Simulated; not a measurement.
# Atoms in Ca₂Pb

Ca₂Pb, cubic, space group Fm3̄m (No. 225), a = 7.528 Å. Cell and atoms were relaxed with PBEsol.

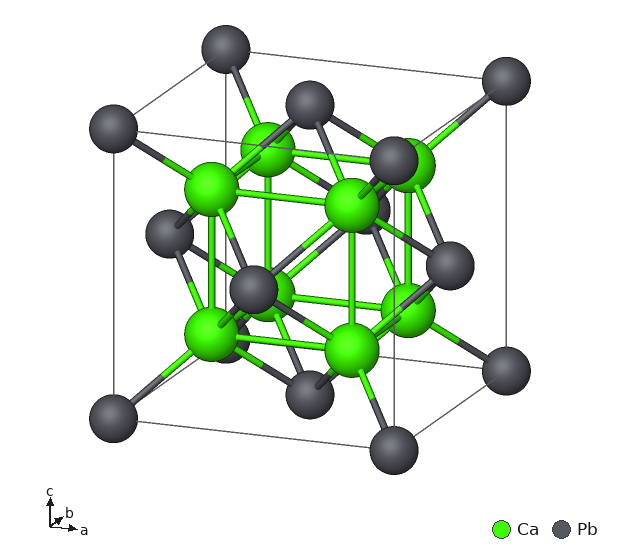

Thin lines mark the conventional cell.

Each Ca has six Ca and four Pb neighbours, four at 3.26 Å and six at 3.76 Å. Each Pb has eight Ca neighbours, 3.26 Å away, at the corners of a regular cube.

With 4 formula units in a cell of 426.6 Å³ the density is 4.47 g/cm³. The run says nothing on whether this crystal structure is the stable one.

Cost of the run (cell relaxation, PBEsol, Ca2Pb, 3 atoms, k-mesh 6×6×6, cutoff 420 eV): 3.1 s of wall time on 4 threads of Arm Neoverse V1, shared host.
